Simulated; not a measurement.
## Single-point calculation, with input and output: Si

- system: Si (2 atoms in the cell)
- method: DFT PBEsol, scalar-relativistic, plane waves, PAW, no spin polarisation

The structure derives from a Materials Project entry. Figures and captions count atoms from 1; the log counts them from 0 in places.

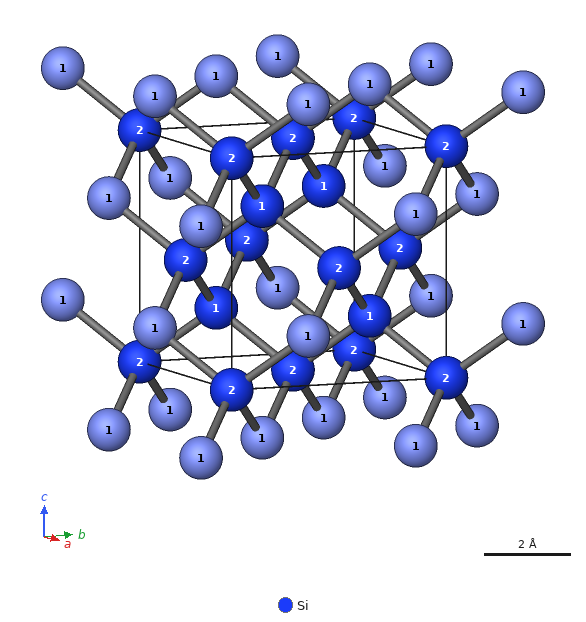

**Figure 1.** The structure as given in the input (ball-and-stick view of the cell 4 times as large as that of the calculation, set on its symmetry axes, seen slightly off an axis; neighbours outside the cell are drawn fainter; atoms are numbered from 1 in the order of the input). Near neighbours in the crystal (not all of them lie inside the picture): Si has 4 Si at 2.36 Å.

## Results in brief

| quantity | value |
| --- | --- |
| outcome | converged |
| space group (tolerance 0.01 Å) | Fd-3m (227) |
| electrons treated | 8 |
| free energy | −1242.9591 eV |
| Fermi energy | 6.410 eV |
| gap on the k-point mesh | 0.60 eV |
| pressure | −0.44 GPa |
| largest force (length of the vector) | under 0.001 eV/Å |
| hardware | 8 threads of Arm Neoverse N1, 98 GiB of memory available, shared host |
| peak memory | 0.28 GiB |

## The input
```yaml
crystal:
  lattice:
    - [0.0, 2.7218511865, 2.7218511865]
    - [2.7218511865, 0.0, 2.7218511865]
    - [2.7218511865, 2.7218511865, 0.0]
  atoms:
    - { symbol: Si, position: [0.25, 0.25, 0.25] }
    - { symbol: Si, position: [0.0, 0.0, 0.0] }
basis:
  ecutwfc: 420
kpoints:
  mp_grid: { grid: [6, 6, 6] }
hamiltonian:
  xc: pbesol
scf:
  occupations: { method: gaussian, width: 0.1 }
output:
  forces: true
  stress: true
  eigenvalues: true
```

Run as:
```bash
dft run input.yaml --threads 8 --pin off --max-ram 14336MiB --backend cpu --events-out ev --progress --plain --runs-dir out
```

## The program's output
```
Engine: dft, aarch64-unknown-linux-gnu
Pseudopotentials: kind: paw
Pseudopotential: Si, paw, valence charge 4, recommended cutoff 420 eV (normal), Si.paw
Functional definition: PBEsol
  exchange = pbesol_x
  correlation = pbesol_c
Crystal: 2 atoms, lattice volume = 40.330 Å³
Basis set: ecut = 420 eV, 749 PW (Γ), exchange–correlation on 54×54×54 points (8 copies of the dense FFT grid, shifted against one another)
Bands: 8, of which v1, the nominal top of the filled ones, is band 4 counted from 1 (3 counted from 0)
Symmetry: 48 space group operations
Space group: Fd-3m (ITA 227), of the structure as read, at distance tolerance 3.4e-5 Å
k-points: 16 of 216
Non-local potential: Si, projectors of the file, l = 0: 2, l = 1: 2, l = 2: 2
PAW form: soft (Blöchl's): semilocal exchange-correlation on the pseudo side does not see the compensation charge
PAW frozen core: Si, regenerated for the run's functional, and the local potential with it (the file was generated under x = pbe(κ = 0.804, μ = 0.2195149727645171), c = pbe(β = 0.06672455060314922))
PAW one-centre angular grid: Si, 110 points (default); XC on 64 Gauss nodes
Initial density: superposition of atomic densities (neutral atoms: chi_scale 0, normalization atom), corrected by the library's trained network
Initial wavefunctions: pseudopotential atomic-orbital guess
Functional: x = pbesol(κ = 0.804, μ = 0.12345679012345678), c = pbesol(β = 0.046)
SCF iter   1: F=—  HF=-1242.959347 eV  |F-HF|=—  |Δ(HF+E_count)|=         —  Δρ=2.47e-3  dr2=2.72e-3  ethr=1.77e-3  ⟨swp⟩=5.7  Hψ=1086  notcnv=0
preconditioner: auto → none  [insulator: Δε(μ)=0.585 eV  Ē_g=9.390 eV  σ=0.100 eV  W_gap=1.00  n_scr=8 (ndim 8)  ℏωp=16.5 eV  f_vac=0.000  D(μ)=0.00/eV (n_scr^D=0)  ε∞_Penn≈4.1]
SCF iter   2: F=—  HF=-1242.959082 eV  |F-HF|=—  |Δ(HF+E_count)|=   2.66e-4  Δρ=9.64e-4  dr2=3.38e-4  ethr=3.40e-5  ⟨swp⟩=1.8  Hψ=293  notcnv=0
SCF iter   3: F=—  HF=-1242.959074 eV  |F-HF|=—  |Δ(HF+E_count)|=   7.71e-6  Δρ=1.54e-4  dr2=5.58e-6  ethr=4.23e-6  ⟨swp⟩=2.0  Hψ=192  notcnv=0
SCF iter   4: F=—  HF=-1242.959083 eV  |F-HF|=—  |Δ(HF+E_count)|=   9.31e-6  Δρ=1.35e-5  dr2=5.47e-8  ethr=6.98e-8  ⟨swp⟩=2.0  Hψ=184  notcnv=0
iter 5 did not close the SCF: its close was put off for the readings that it lacked (scf_convergence_deferred on its scf_iter line)
SCF iter   5: F=-1242.959083 eV  HF=-1242.959083 eV  |F-HF|=5.29e-10  |Δ(HF+E_count)|=   6.48e-9  Δρ=3.02e-6  dr2=1.97e-9  ethr=6.84e-10  ⟨swp⟩=2.0  Hψ=184  notcnv=0
SCF iter   6: F=-1242.959083 eV  HF=-1242.959083 eV  |F-HF|=5.46e-12  |Δ(HF+E_count)|=  6.23e-10  Δρ=2.52e-7  dr2=1.66e-11  ethr=2.46e-11  ⟨swp⟩=1.5  Hψ=387  notcnv=0
SCF 1 converged in 6 iterations: F = -1242.959083 eV  dr2 = 1.66e-11
  greatest PAW one-centre occupation: 0.635 electrons in one spin orbital (limit 2), on the Si atom at site 1 (counted from 0), in its partial waves of l = 0
SCF converged after 6 iterations
Free energy (F): -1242.959083 eV
Harris-Foulkes:  -1242.959083 eV  (|F-HF|=5.46e-12)
Internal energy: -1242.959083 eV  (E = F + TS)
E sigma→0 (E₀):  -1242.959083 eV
Entropy (-TS):   -0.000000 eV (-0.000 meV/atom)
Fermi energy:    6.410416 eV
--- Per-component energies (eV) ---
  E_band       = 8.416958
  E_kinetic    = 80.447053
  E_local      = -55.126630  (includes V_loc(G=0)·N_el)
  E_nonlocal   = 52.006140
  E_hartree    = 14.777374
  E_xc         = -109.246257
  E_vxc        = -93.522642  (∫ρ·V_xc dr)
  E_paw        = -997.893936  (= ΣΔE_a)
  E_vpaw       = -4.941741  (= ΣTr[D̂ρ^β])
  E_aug_tail   = 0.000012  (compensation charges beyond the density's cutoff)
  E_ewald      = -227.985960
  E_core_change = 0.063121  (= ΣΔE_core)
  E_smearing   = -0.000000  (= −TS)
  E_closure    = -0.000000  (closes the sum)
  Σ components = -1242.959083   (vs F -1242.959083, Δ=0.00e0)
--- Forces (eV/Å), atoms counted from 1 ---
  atom   1  Si     0.00000000    -0.00000000    -0.00000000
  atom   2  Si    -0.00000000     0.00000000    -0.00000000
  max |Σ_I F_I| component: 3.70e-17 eV/Å
--- Stress (GPa, compression-positive) ---
       -0.441905       0.000000      -0.000000
        0.000000      -0.441905      -0.000000
        0.000000      -0.000000      -0.441905
  P = ⅓ Tr σ = -0.4419 GPa (-4.419 kbar)
--- Band table (eV; the first three rows and the last of 16) ---
  k-point 0: bands = ["-5.8255", "6.1153", "6.1153", "6.1153", "8.6284", "8.6284", "8.6284", "9.3443"]
  k-point 1: bands = ["-5.4652", "3.7210", "5.6631", "5.6631", "8.3780", "9.2754", "9.2754", "11.4485"]
  k-point 2: bands = ["-4.4512", "0.7706", "5.1146", "5.1146", "7.7781", "9.5624", "9.5624", "13.7930"]
  k-point 15: bands = ["-1.5700", "-1.5700", "2.4497", "2.4497", "8.7713", "8.7713", "12.7849", "12.7849"]
```

The PBEsol single point behind this (2 atoms in its input) took 0.49 s (wall time) on 8 threads of Arm Neoverse N1. The machine was shared, and the program was a development build.
